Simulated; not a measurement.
# FeO: the cost of one run

Program: an electronic-structure code. Level of theory: DFT PBE+U, scalar-relativistic, plane waves, PAW. These are calculated values, not measurements.

8 further runs of the same task are left out: 1 that didn't finish, 7 set aside as unsound or not needed.

### 1 The starting structure

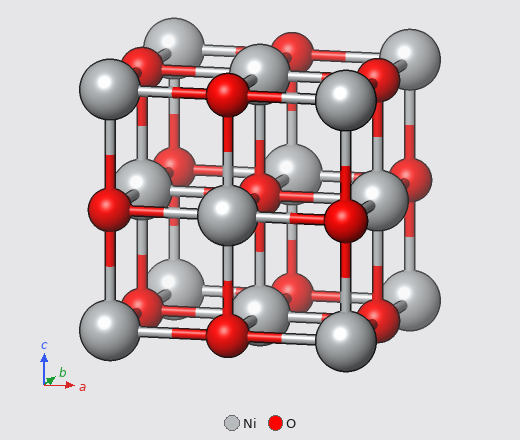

The starting structure, seen slightly off an axis (nickel light grey, oxygen red). Atoms on the faces are drawn again on the opposite ones. The cell drawn here is the conventional one.

As a file:

```xyz
2
Lattice="0.0000 2.1337 2.1337 2.1337 0.0000 2.1337 2.1337 2.1337 0.0000" Properties=species:S:1:pos:R:3 pbc="T T T"
Ni    0.0000    0.0000    0.0000
O     2.1337    2.1337    2.1337
```

It goes back to an entry of the Materials Project.

This cell was relaxed beforehand with the same method: volume 9.71 Å³/atom, gap on the mesh 1.94 eV, site moments up to 1.7 μB.

### 2 The substitution Ni → Fe

The start of FeO: fractional positions of relaxed NiO, cell scaled by 1.027, a guess from tabulated radii. Atoms that may carry a moment start with parallel spins.

### 3 A first look at the start (FeO)

input.yaml reads:

```yaml
crystal:
  lattice:
    - [0.0, 2.1904199356, 2.1904199356]
    - [2.1904199356, 0.0, 2.1904199356]
    - [2.1904199356, 2.1904199356, 0.0]
  atoms:
    - { symbol: Fe, position: [0.0, 0.0, 0.0], spin: 4.0 }
    - { symbol: O, position: [0.5, 0.5, 0.5] }
basis:
  ecutwfc: 420
kpoints:
  mp_grid: { grid: [8, 8, 8] }
hamiltonian:
  xc: pbe
  hubbard: { sites: [{ species: Fe, l: d, u_eff: 5.3 }] }
scf:
  occupations: { method: gaussian, width: 0.1 }
  lower_state_search: "off"
output:
  forces: true
  stress: true
  eigenvalues: true
  populations: true
magnetization:
  spin_polarized: true
```

Command:

```bash
dft run input.yaml --threads 1 --pin off --max-ram 2560MiB --backend cpu --events-out ev --progress --plain --runs-dir out
```

Q: Estimate wall time and peak memory on 1 thread of Arm Neoverse V2, shared host.

About 2.7 s, with a peak of 0.28 GiB.
